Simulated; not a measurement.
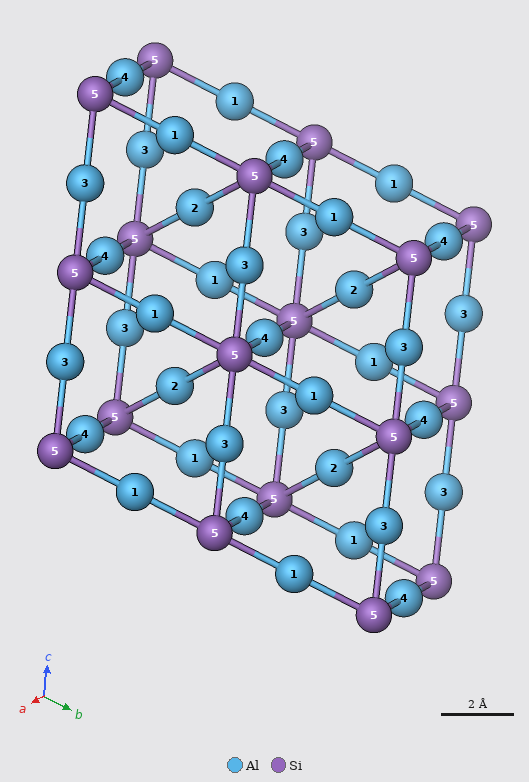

*The structure (ball-and-stick view of the cell of the calculation, repeated 1 × 2 × 2, seen slightly off an axis; atoms are numbered from 1 in the order of the input). An atom can appear more than once, as a periodic image.*

Single-point calculation, with input and output: Al₄Si

The run: single-point calculation of Al₄Si (5 atoms in the cell). Method and program: DFT, PBE, dispersion d3bj, plane waves, PAW, no spin polarisation.

The structure was made by a generator, so it may or may not be a known phase. Figures and captions count atoms from 1; the log counts them from 0 in places.

Input
```yaml
crystal:
  lattice:
    - [-2.9185554338, 2.9185554338, 2.9185554338]
    - [2.9185554338, -2.9185554338, 2.9185554338]
    - [2.9185554338, 2.9185554338, -2.9185554338]
  atoms:
    - { symbol: Al, position: [0.0, 0.5, 0.0] }
    - { symbol: Al, position: [0.5, 0.5, 0.5] }
    - { symbol: Al, position: [0.0, 0.0, 0.5] }
    - { symbol: Al, position: [0.5, 0.0, 0.0] }
    - { symbol: Si, position: [0.0, 0.0, 0.0] }
  symmetry: { detect: false }
basis:
  ecutwfc: "29.4 Ry"
kpoints:
  mp_grid: { grid: [10, 10, 10] }
hamiltonian:
  xc: pbe
  dispersion: d3bj
scf:
  occupations: { method: gaussian, width: 0.1 }
output:
  forces: true
  eigenvalues: true
  stress: true
```

Machine: 1 thread of Intel Xeon (Granite Rapids), 64 GiB of memory available, shared host.

Run as:
```bash
dft run input.yaml --threads 1 --pin off --max-ram 2560MiB --backend cpu --events-out ev --progress --plain --runs-dir out
```

Output
```
Warning: basis.ecutwfc = 400.00737781602356 eV is below the records' recommended 420 eV, and the density's cutoff is lower with it unless basis.ecutrho_ratio is high enough to keep the records' density cutoff: compare with a run at a higher cutoff
Engine: dft, x86_64-unknown-linux-gnu
Pseudopotentials: kind: paw
Pseudopotential: Al, paw, valence charge 3, recommended cutoff 420 eV (normal), Al.paw
Pseudopotential: Si, paw, valence charge 4, recommended cutoff 420 eV (normal), Si.paw
Functional definition: PBE
  parameter kappa = 0.804
  parameter beta = 0.06672455060314922
  exchange = pbe_x(kappa = kappa, mu = beta*pi^2/3)
  correlation = pbe_c(beta = beta)
Crystal: 5 atoms, lattice volume = 99.441 Å³
Basis set: ecut = 400.00737781602356 eV, 1865 PW (Γ), exchange–correlation on 72×72×72 points (8 copies of the dense FFT grid, shifted against one another)
Bands: 13, of which v1, the nominal top of the filled ones, is band 8 counted from 1 (7 counted from 0)
Symmetry: 1 space group operations
k-points: 504 of 1000 (time reversal used)
Non-local potential: Al, projectors of the file, l = 0: 2, l = 1: 2, l = 2: 1
Non-local potential: Si, projectors of the file, l = 0: 2, l = 1: 2, l = 2: 2
PAW form: soft (Blöchl's): semilocal exchange-correlation on the pseudo side does not see the compensation charge
PAW one-centre angular grid: Al, 110 points (default); XC on 64 Gauss nodes
PAW one-centre angular grid: Si, 110 points (default); XC on 64 Gauss nodes
Initial density: superposition of atomic densities (neutral atoms: chi_scale 0, normalization atom), corrected by the library's trained network
Initial wavefunctions: pseudopotential atomic-orbital guess
Functional: x = pbe(κ = 0.804, μ = 0.2195149727645171), c = pbe(β = 0.06672455060314922)
SCF iter   1: F=—  HF=-2785.486028 eV  |F-HF|=—  |Δ(HF+E_count)|=         —  Δρ=1.41e-3  dr2=2.64e-3  ethr=1.77e-3  ⟨swp⟩=6.7  Hψ=46823  notcnv=0
preconditioner: auto → Kerker (q_TF=auto, 2.012 Å⁻¹)  [metal: Δε(μ)=0.039 eV  Ē_g=6.493 eV  σ=0.100 eV  W_gap=0.21  n_scr=12 (ndim 8)  ℏωp=14.9 eV  f_vac=0.000  D(μ)=2.64/eV (n_scr^D=18)]
SCF iter   2: F=—  HF=-2785.486236 eV  |F-HF|=—  |Δ(HF+E_count)|=   2.09e-4  Δρ=8.56e-4  dr2=1.04e-3  ethr=1.65e-5  ⟨swp⟩=2.0  Hψ=12010  notcnv=0
SCF iter   3: F=—  HF=-2785.486281 eV  |F-HF|=—  |Δ(HF+E_count)|=   4.53e-5  Δρ=1.64e-4  dr2=7.57e-5  ethr=6.47e-6  ⟨swp⟩=2.0  Hψ=10310  notcnv=0
SCF iter   4: F=—  HF=-2785.486301 eV  |F-HF|=—  |Δ(HF+E_count)|=   1.97e-5  Δρ=4.72e-5  dr2=4.36e-6  ethr=4.73e-7  ⟨swp⟩=2.1  Hψ=9628  notcnv=0
iter 5 did not close the SCF: its close was put off for the readings that it lacked (scf_convergence_deferred on its scf_iter line)
SCF iter   5: F=-2785.486301 eV  HF=-2785.486301 eV  |F-HF|=5.48e-8  |Δ(HF+E_count)|=   2.95e-7  Δρ=8.71e-6  dr2=5.70e-8  ethr=2.73e-8  ⟨swp⟩=2.4  Hψ=10279  notcnv=0
SCF iter   6: F=-2785.486301 eV  HF=-2785.486301 eV  |F-HF|=3.76e-9  |Δ(HF+E_count)|=   6.51e-8  Δρ=1.86e-6  dr2=7.85e-9  ethr=3.56e-10  ⟨swp⟩=4.8  Hψ=31175  notcnv=0
SCF 1 converged in 6 iterations: F = -2785.486301 eV  dr2 = 7.85e-9
  greatest PAW one-centre occupation: 0.656 electrons in one spin orbital (limit 2), on the Si atom at site 4 (counted from 0), in its partial waves of l = 0
```

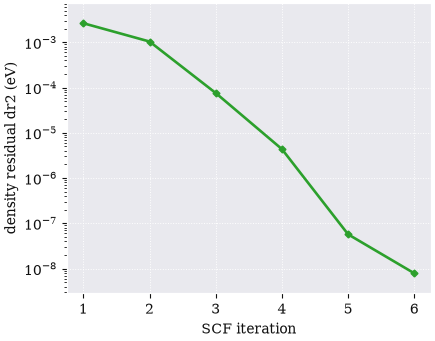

*Convergence of the self-consistent field: density residual dr2 against the SCF iteration.*

The residual falls at every step.

```
SCF converged after 6 iterations
Free energy (F): -2785.486301 eV
Harris-Foulkes:  -2785.486301 eV  (|F-HF|=3.76e-9)
Internal energy: -2785.473052 eV  (E = F + TS)
E sigma→0 (E₀):  -2785.479677 eV
Entropy (-TS):   -0.013249 eV (-2.650 meV/atom)
Fermi energy:    6.033976 eV
--- Per-component energies (eV) ---
  E_band       = 26.049211
  E_kinetic    = 126.873897
  E_local      = -36.109883  (includes V_loc(G=0)·N_el)
  E_nonlocal   = 68.316417
  E_hartree    = 21.407587
  E_xc         = -211.388027
  E_vxc        = -158.932057  (∫ρ·V_xc dr)
  E_paw        = -2381.879152  (= ΣΔE_a)
  E_vpaw       = -16.913738  (= ΣTr[D̂ρ^β])
  E_aug_tail   = 0.000000  (compensation charges beyond the density's cutoff)
  E_ewald      = -371.277927
  E_disp       = -1.415963  (pairwise vdW)
  E_smearing   = -0.013249  (= −TS)
  E_closure    = -0.000000  (closes the sum)
  Σ components = -2785.486301   (vs F -2785.486301, Δ=0.00e0)
--- Forces (eV/Å), atoms counted from 1 ---
  atom   1  Al    -0.00000001     0.00000001    -0.00000001
  atom   2  Al    -0.00000001    -0.00000001     0.00000001
  atom   3  Al     0.00000001     0.00000000    -0.00000001
  atom   4  Al     0.00000001     0.00000001     0.00000000
  atom   5  Si     0.00000001    -0.00000000     0.00000002
  max |Σ_I F_I| component: 1.43e-8 eV/Å
--- Stress (GPa, compression-positive) ---
       -2.427411       0.000001       0.000000
        0.000001      -2.427411      -0.000000
        0.000000      -0.000000      -2.427411
  P = ⅓ Tr σ = -2.4274 GPa (-24.274 kbar)
--- Band table (eV; the first three rows and the last of 504) ---
  k-point 0: bands = ["-5.0994", "1.9201", "1.9201", "1.9201", "2.5968", "3.9795", "3.9795", "3.9795", "5.3061", "5.3061", "5.3061", "7.6895", "7.6895"]
  k-point 1: bands = ["-5.0334", "1.2081", "1.7150", "1.9185", "3.0449", "3.6678", "3.9902", "4.3342", "5.2558", "5.4544", "5.7724", "7.9630", "8.1836"]
  k-point 2: bands = ["-4.8426", "0.2448", "1.3347", "1.9094", "2.8957", "3.1926", "4.5932", "5.1587", "5.2124", "5.8983", "6.7067", "8.5945", "9.3657"]
  k-point 503: bands = ["-3.3561", "-0.6224", "-0.6224", "-0.6224", "2.2308", "2.2308", "6.9498", "6.9498", "6.9498", "8.0135", "8.0135", "8.0135", "9.6853"]
```

Results in brief

```json
{"quantity": "outcome", "value": "converged"}
{"quantity": "space group (tolerance 0.01 Å)", "value": "Im-3m (229)"}
{"quantity": "electrons treated", "value": "16"}
{"quantity": "free energy", "value": "−2785.4863 eV"}
{"quantity": "Fermi energy", "value": "6.034 eV"}
{"quantity": "gap on the k-point mesh", "value": "none (metallic)"}
{"quantity": "pressure", "value": "−2.43 GPa"}
{"quantity": "largest force (length of the vector)", "value": "under 0.001 eV/Å"}
{"quantity": "wall time", "value": "30 s"}
{"quantity": "peak memory", "value": "0.97 GiB"}
```

Remarks

Settings chosen away from the usual ones: crystal.symmetry set to {"detect": false}; basis.ecutwfc set to 29.4 Ry (from 420); hamiltonian.dispersion set to d3bj. These settings are looser than, or depart from, a standard set-up, so the numbers are not reference values for this system. The program warns: the cutoff is below the recommended one.
